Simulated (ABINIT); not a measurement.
**Hubbard response calculation, with input and output: MnAs (part 1 of 4)**

System: MnAs (P6₃/mmc, 4 atoms in the cell).
Method: Kohn-Sham DFT of a periodic cell, PBEsol, DFT+U, JTH PAW PBE v2.0, spin-polarised (ABINIT 10.8.3).

The structure derives from an entry of the Crystallography Open Database.

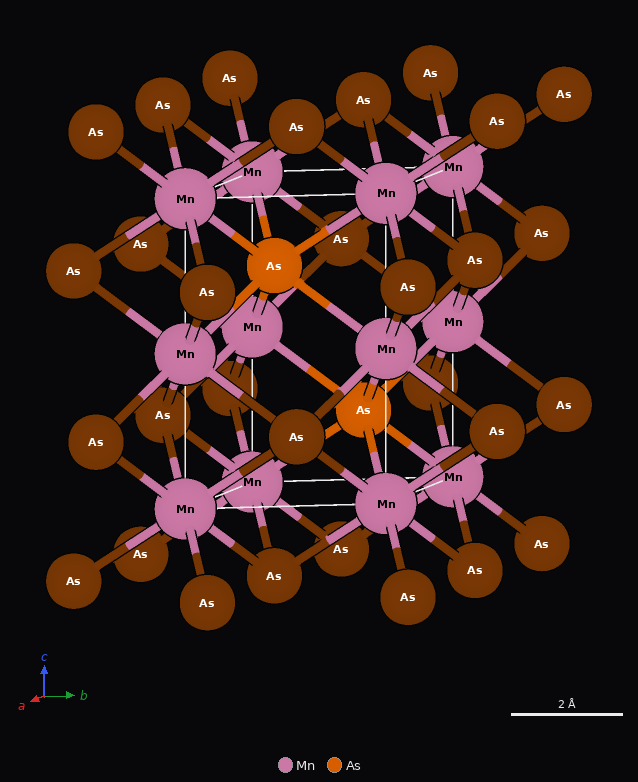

*The input geometry (ball-and-stick view of the cell of the calculation, seen slightly off an axis; neighbours outside the cell are drawn fainter). An atom can appear more than once, as a periodic image.*

Results in brief

| quantity | value |
| --- | --- |
| outcome | converged |
| space group (tolerance 0.01 Å) | P6₃/mmc (194) |
| electrons treated | 60 |
| free energy | −11896.9564 eV |
| Fermi energy | 7.306 eV |
| gap on the k-point mesh | none (metallic) |
| net moment of the cell | 5.81 μB |
| pressure | −11.21 GPa |
| largest force (length of the vector) | under 0.001 eV/Å |
| hardware | 1 thread of Arm Neoverse V2, 24 GiB of memory available, shared host |
| wall time | 11 min |
| peak memory | 0.22 GiB |

Remarks

Points of doubt noted for this run: cell small for linear response; cutoff too low for stress. The k-point mesh is coarse for a cell of this size, so the results may not be converged.

Input
```
# Datasets
ndtset 3

# Pseudopotentials
pp_dirpath "./"
pseudos "Mn.GGA_PBE-JTH.xml, As.GGA_PBE-JTH.xml"

# Structure
acell 3*1.0
rprim
     7.0108839224     0.0000000000     0.0000000000
    -3.5054419612     6.0716035797     0.0000000000
     0.0000000000     0.0000000000    10.7544313752
ntypat 2
znucl 25 33
natom 4
typat 1 1 2 2
xred
            0.0            0.0            1/2
            0.0            0.0            0.0
            2/3            1/3            3/4
            1/3            2/3            1/4

# Plane-wave basis
ecut 22.0
pawecutdg 44.0
pawxcdev 0

# k points
kptopt 2
ngkpt 4 4 2
nshiftk 1
shiftk 0.0 0.0 0.0

# Exchange and correlation
ixc -116133

# Bands and occupations
nband 38
occopt 3
tsmear 0.05 eV

# Spin
nsppol 2
spinat
     0.0000000000     0.0000000000     4.0000000000
     0.0000000000     0.0000000000     4.0000000000
     0.0000000000     0.0000000000     0.0000000000
     0.0000000000     0.0000000000     0.0000000000
nsym 1

# DFT+U
usepawu 1
lpawu 2 -1
upawu 0.0 0.0 eV
jpawu 0.0 0.0 eV
dmatpuopt 3

# SCF cycle
nstep 120
tolvrs 1.0e-9

# Output
prteig 0
prtebands 0
prtden 0
prtwf 0

# Linear response
irdwfk 1
macro_uj 1
pawujat 1
pawujv1 -0.1 eV
pawujv2 0.05 eV
pawujv3 0.1 eV
```

File gs.abi
```
# Pseudopotentials
pp_dirpath "./"
pseudos "Mn.GGA_PBE-JTH.xml, As.GGA_PBE-JTH.xml"

# Structure
acell 3*1.0
rprim
     7.0108839224     0.0000000000     0.0000000000
    -3.5054419612     6.0716035797     0.0000000000
     0.0000000000     0.0000000000    10.7544313752
ntypat 2
znucl 25 33
natom 4
typat 1 1 2 2
xred
            0.0            0.0            1/2
            0.0            0.0            0.0
            2/3            1/3            3/4
            1/3            2/3            1/4

# Plane-wave basis
ecut 22.0
pawecutdg 44.0
pawxcdev 0

# k points
kptopt 2
ngkpt 4 4 2
nshiftk 1
shiftk 0.0 0.0 0.0

# Exchange and correlation
ixc -116133

# Bands and occupations
nband 38
occopt 3
tsmear 0.05 eV

# Spin
nsppol 2
spinat
     0.0000000000     0.0000000000     4.0000000000
     0.0000000000     0.0000000000     4.0000000000
     0.0000000000     0.0000000000     0.0000000000
     0.0000000000     0.0000000000     0.0000000000
nsym 1

# DFT+U
usepawu 1
lpawu 2 -1
upawu 0.0 0.0 eV
jpawu 0.0 0.0 eV
dmatpuopt 3

# SCF cycle
nstep 120
tolvrs 1.0e-9

# Output
prteig 0
prtebands 0
prtden 0
```

Command:
```bash
abinit gs.abi > log 2>&1
ln -s gso_WFK runi_DS1_WFK
ln -s gso_WFK runi_DS2_WFK
ln -s gso_WFK runi_DS3_WFK
abinit run.abi > log 2>&1
lruj runo_DS1_LRUJ.nc runo_DS2_LRUJ.nc runo_DS3_LRUJ.nc > lruj.log 2>&1
```

Output
```
.Version 10.8.3 of ABINIT
 DATASET    1 : space group P1 (#  1); Bravais aP (primitive triclinic)
================================================================================
 Values of the parameters that define the memory need for DATASET  1.
     intxc =       0    ionmov =       0      iscf =      17    lmnmax =      18
     lnmax =       6     mgfft =      48  mpssoang =       3    mqgrid =    3212
     natom =       4  nloc_mem =       2    nspden =       2   nspinor =       1
    nsppol =       2      nsym =       1    n1xccc =       1    ntypat =       2
    occopt =       3   xclevel =       2
       mpw =        2263          nfft =       43200          nkpt =          20
 PAW method is used; the additional fine FFT grid is defined by:
   mgfftf=        72    nfftf =    145800
================================================================================
================================================================================

 DATASET    2 : space group P1 (#  1); Bravais aP (primitive triclinic)
================================================================================
 Values of the parameters that define the memory need for DATASET  2.
     intxc =       0    ionmov =       0      iscf =      17    lmnmax =      18
     lnmax =       6     mgfft =      48  mpssoang =       3    mqgrid =    3212
     natom =       4  nloc_mem =       2    nspden =       2   nspinor =       1
    nsppol =       2      nsym =       1    n1xccc =       1    ntypat =       2
    occopt =       3   xclevel =       2
       mpw =        2263          nfft =       43200          nkpt =          20
 PAW method is used; the additional fine FFT grid is defined by:
   mgfftf=        72    nfftf =    145800
================================================================================
================================================================================

 DATASET    3 : space group P1 (#  1); Bravais aP (primitive triclinic)
================================================================================
 Values of the parameters that define the memory need for DATASET  3.
     intxc =       0    ionmov =       0      iscf =      17    lmnmax =      18
     lnmax =       6     mgfft =      48  mpssoang =       3    mqgrid =    3212
     natom =       4  nloc_mem =       2    nspden =       2   nspinor =       1
    nsppol =       2      nsym =       1    n1xccc =       1    ntypat =       2
    occopt =       3   xclevel =       2
       mpw =        2263          nfft =       43200          nkpt =          20
 PAW method is used; the additional fine FFT grid is defined by:
   mgfftf=        72    nfftf =    145800
================================================================================
================================================================================

--------------------------------------------------------------------------------
------------- Echo of variables that govern the present computation ------------
--------------------------------------------------------------------------------
 -outvars: echo values of preprocessed input variables --------
            acell      1.0000000000E+00  1.0000000000E+00  1.0000000000E+00 Bohr
              amu      5.49380500E+01  7.49215900E+01
         atvshift1      -0.00367   -0.00367   -0.00367   -0.00367   -0.00367
                        -0.00367   -0.00367   -0.00367   -0.00367   -0.00367
                         0.00000    0.00000    0.00000    0.00000    0.00000
                         0.00000    0.00000    0.00000    0.00000    0.00000
                         0.00000    0.00000    0.00000    0.00000    0.00000
                         0.00000    0.00000    0.00000    0.00000    0.00000
                         0.00000    0.00000    0.00000    0.00000    0.00000
                         0.00000    0.00000    0.00000    0.00000    0.00000
         atvshift2       0.00184    0.00184    0.00184    0.00184    0.00184
                         0.00184    0.00184    0.00184    0.00184    0.00184
                         0.00000    0.00000    0.00000    0.00000    0.00000
                         0.00000    0.00000    0.00000    0.00000    0.00000
                         0.00000    0.00000    0.00000    0.00000    0.00000
                         0.00000    0.00000    0.00000    0.00000    0.00000
                         0.00000    0.00000    0.00000    0.00000    0.00000
                         0.00000    0.00000    0.00000    0.00000    0.00000
         atvshift3       0.00367    0.00367    0.00367    0.00367    0.00367
                         0.00367    0.00367    0.00367    0.00367    0.00367
                         0.00000    0.00000    0.00000    0.00000    0.00000
                         0.00000    0.00000    0.00000    0.00000    0.00000
                         0.00000    0.00000    0.00000    0.00000    0.00000
                         0.00000    0.00000    0.00000    0.00000    0.00000
                         0.00000    0.00000    0.00000    0.00000    0.00000
                         0.00000    0.00000    0.00000    0.00000    0.00000
           diemix      4.50000000E-01
        dmatpuopt           3
             ecut      2.20000000E+01 Hartree
           irdwfk           1
              ixc     -116133
           jdtset        1    2    3
           kptopt           2
         kptrlatt        4    0    0      0    4    0      0    0    2
          kptrlen      2.15088628E+01
            lpawu           2      -1
         macro_uj        1
            natom           4
            nband          38
        natvshift        5
           ndtset           3
            ngfft          30      30      48
          ngfftdg          45      45      72
             nkpt          20
           nspden           2
           nsppol           2
            nstep         120
             nsym           1
           ntypat           2
           occopt           3
        pawecutdg      4.40000000E+01 Hartree
           pawujv1    -3.6749322176E-03 Hartree
           pawujv2     1.8374661088E-03 Hartree
           pawujv3     3.6749322176E-03 Hartree
         pawxcdev           0
           prtden           0
        prtebands           0
           prteig           0
            prtwf           0
            rprim      7.0108839224E+00  0.0000000000E+00  0.0000000000E+00
                      -3.5054419612E+00  6.0716035797E+00  0.0000000000E+00
                       0.0000000000E+00  0.0000000000E+00  1.0754431375E+01
          spgroup           1
           spinat      0.0000000000E+00  0.0000000000E+00  4.0000000000E+00
                       0.0000000000E+00  0.0000000000E+00  4.0000000000E+00
                       0.0000000000E+00  0.0000000000E+00  0.0000000000E+00
                       0.0000000000E+00  0.0000000000E+00  0.0000000000E+00
           tolvrs      1.00000000E-09
           tsmear      1.83746611E-03 Hartree
            typat      1  1  2  2
          usepawu           1
           useylm           1
           xangst      0.0000000000E+00  0.0000000000E+00  2.8454999981E+00
                       0.0000000000E+00  0.0000000000E+00  0.0000000000E+00
                       1.8549999988E+00  1.0709847486E+00  4.2682499971E+00
                       9.6851727906E-18  2.1419694972E+00  1.4227499990E+00
            xcart      0.0000000000E+00  0.0000000000E+00  5.3772156876E+00
                       0.0000000000E+00  0.0000000000E+00  0.0000000000E+00
                       3.5054419612E+00  2.0238678599E+00  8.0658235314E+00
                       1.8302324056E-17  4.0477357198E+00  2.6886078438E+00
             xred      0.0000000000E+00  0.0000000000E+00  5.0000000000E-01
                       0.0000000000E+00  0.0000000000E+00  0.0000000000E+00
                       6.6666666667E-01  3.3333333333E-01  7.5000000000E-01
                       3.3333333333E-01  6.6666666667E-01  2.5000000000E-01
            znucl       25.00000   33.00000

================================================================================

 chkinp: Checking input parameters for consistency, jdtset=   1.

 chkinp: Checking input parameters for consistency, jdtset=   2.

 chkinp: Checking input parameters for consistency, jdtset=   3.

================================================================================
== DATASET  1 ==================================================================

--- !DatasetInfo
iteration_state: {dtset: 1, }
dimensions: {natom: 4, nkpt: 20, mband: 38, nsppol: 2, nspinor: 1, nspden: 2, mpw: 2263, }
cutoff_energies: {ecut:  22.0, pawecutdg:  44.0, }
electrons: {nelect:   6.00000000E+01, charge:   0.00000000E+00, occopt:   3.00000000E+00, tsmear:   1.83746611E-03, }
meta: {optdriver: 0, ionmov: 0, optcell: 0, iscf: 17, paral_kgb: 0, }
...

 Real(R)+Recip(G) space primitive vectors, cartesian coordinates (Bohr,Bohr^-1):
 R(1)=  7.0108839  0.0000000  0.0000000  G(1)=  0.1426354  0.0823506  0.0000000
 R(2)= -3.5054420  6.0716036  0.0000000  G(2)=  0.0000000  0.1647011  0.0000000
 R(3)=  0.0000000  0.0000000 10.7544314  G(3)=  0.0000000  0.0000000  0.0929849
 Unit cell volume ucvol=  4.5778719E+02 bohr^3
 Angles (23,13,12)=  9.00000000E+01  9.00000000E+01  1.20000000E+02 degrees

 Coarse grid specifications (used for wave-functions):

 getcut: wavevector=  0.0000  0.0000  0.0000  ngfft=  30  30  48
         ecut(hartree)=     22.000   => boxcut(ratio)=   2.02812

 Fine grid specifications (used for densities):

 getcut: wavevector=  0.0000  0.0000  0.0000  ngfft=  45  45  72
         ecut(hartree)=     44.000   => boxcut(ratio)=   2.10179

--- Pseudopotential description ------------------------------------------------
- pspini: atom type   1  psp file is ./Mn.GGA_PBE-JTH.xml
 Pseudopotential format is: paw10
 basis_size (lnmax)=  6 (lmn_size= 18), orbitals=   0   0   1   1   2   2
 Spheres core radius: rc_sph= 2.11191681
 Shapefunction is SIN type: shapef(r)=[sin(pi*r/rshp)/(pi*r/rshp)]**2
 Radius for shape functions =  1.80270168
 Compensation charge density is not taken into account in XC energy/potential

- pspini: atom type   2  psp file is ./As.GGA_PBE-JTH.xml
 Pseudopotential format is: paw10
 basis_size (lnmax)=  6 (lmn_size= 18), orbitals=   0   0   1   1   2   2
 Spheres core radius: rc_sph= 2.10391912
 Shapefunction is BESSEL type: shapef(r,l)=aa(1,l)*jl(q(1,l)*r)+aa(2,l)*jl(q(2,l)*r)
 Radius for shape functions =  1.70360438
 Compensation charge density is not taken into account in XC energy/potential

   6.39314223E+03                                ecore*ucvol(ha*bohr**3)
--------------------------------------------------------------------------------

-inwffil : will read wavefunctions from disk file runi_DS1_WFK

 ******************************************
 DFT+U Method used: FLL
 ******************************************

================================================================================

--- !BeginCycle
iteration_state: {dtset: 1, }
solver: {iscf: 17, nstep: 120, nline: 4, wfoptalg: 10, }
tolerances: {tolvrs: 1.00E-09, }
...

     iter   Etot(hartree)      deltaE(h)  residm     nres2   difmagsph maxmagsph
 ETOT  1  -437.22270919371    -4.372E+02 2.163E-05 9.469E-02 2.942E+00 2.942E+00
 ETOT  2  -437.22327074633    -5.616E-04 4.588E-05 8.224E-01 4.011E-02 2.950E+00
 ETOT  3  -437.22259921655     6.715E-04 2.201E-04 6.632E-03 3.279E-02 2.935E+00
 ETOT  4  -437.22262175542    -2.254E-05 7.703E-06 3.179E-04 4.124E-03 2.933E+00
 ETOT  5  -437.22262155270     2.027E-07 3.948E-06 3.110E-04 9.880E-04 2.932E+00
 ETOT  6  -437.22262142959     1.231E-07 3.279E-06 1.480E-05 5.460E-04 2.932E+00
 ETOT  7  -437.22262144311    -1.352E-08 2.308E-06 5.073E-06 5.858E-05 2.932E+00
 ETOT  8  -437.22262146497    -2.186E-08 1.981E-06 4.070E-06 4.086E-05 2.933E+00
 ETOT  9  -437.22262147938    -1.441E-08 1.490E-06 1.690E-06 1.650E-04 2.933E+00
 ETOT 10  -437.22262149230    -1.292E-08 1.361E-06 4.719E-07 1.089E-04 2.933E+00
 ETOT 11  -437.22262149414    -1.835E-09 9.529E-07 1.892E-07 2.358E-05 2.933E+00
 ETOT 12  -437.22262149700    -2.860E-09 8.901E-07 2.846E-08 4.852E-05 2.933E+00
 ETOT 13  -437.22262149727    -2.723E-10 6.115E-07 3.855E-08 1.949E-05 2.933E+00
 ETOT 14  -437.22262149759    -3.183E-10 5.759E-07 1.167E-08 1.376E-05 2.933E+00
 ETOT 15  -437.22262149762    -2.609E-11 3.918E-07 1.953E-09 2.584E-06 2.933E+00
 ETOT 16  -437.22262149762    -1.478E-12 3.686E-07 2.661E-10 1.917E-06 2.933E+00

 At SCF step   16       nres2   =  2.66E-10 < tolvrs=  1.00E-09 =>converged.

 Cartesian components of stress tensor (hartree/bohr^3)
  sigma(1 1)=  3.71587493E-04  sigma(3 2)=  2.19709689E-12
  sigma(2 2)=  3.71587508E-04  sigma(3 1)=  1.72003886E-11
  sigma(3 3)=  4.05999714E-04  sigma(2 1)= -3.38541448E-12

--- !ResultsGS
iteration_state: {dtset: 1, }
comment   : Summary of ground state results
lattice_vectors:
- [  7.0108839,   0.0000000,   0.0000000, ]
- [ -3.5054420,   6.0716036,   0.0000000, ]
- [  0.0000000,   0.0000000,  10.7544314, ]
lattice_lengths: [   7.01088,    7.01088,   10.75443, ]
lattice_angles: [ 90.000,  90.000, 120.000, ] # degrees, (23, 13, 12)
lattice_volume:   4.5778719E+02
convergence: {deltae: -1.478E-12, res2:  2.661E-10, residm:  3.686E-07, diffor: null, }
etotal    :  -4.37222621E+02
entropy   :   0.00000000E+00
fermie    :   2.67982449E-01
cartesian_stress_tensor: # hartree/bohr^3
- [  3.71587493E-04,  -3.38541448E-12,   1.72003886E-11, ]
- [ -3.38541448E-12,   3.71587508E-04,   2.19709689E-12, ]
- [  1.72003886E-11,   2.19709689E-12,   4.05999714E-04, ]
pressure_GPa:  -1.1270E+01
xred      :
- [  0.0000E+00,   0.0000E+00,   5.0000E-01, Mn]
- [  0.0000E+00,   0.0000E+00,   0.0000E+00, Mn]
- [  6.6667E-01,   3.3333E-01,   7.5000E-01, As]
- [  3.3333E-01,   6.6667E-01,   2.5000E-01, As]
cartesian_forces: # hartree/bohr
- [ -2.00047693E-10,  -4.53809530E-09,   8.11678491E-10, ]
- [  1.15801877E-09,  -1.39565037E-09,   1.24143483E-09, ]
- [ -2.09044553E-09,   5.26732193E-09,  -1.30702985E-04, ]
- [  1.13247445E-09,   6.66423739E-10,   1.30700932E-04, ]
force_length_stats: {min:   2.19772789E-09, max:   1.30702985E-04, mean:   6.53526824E-05, }
...

 Integrated electronic and magnetization densities in atomic spheres:
```
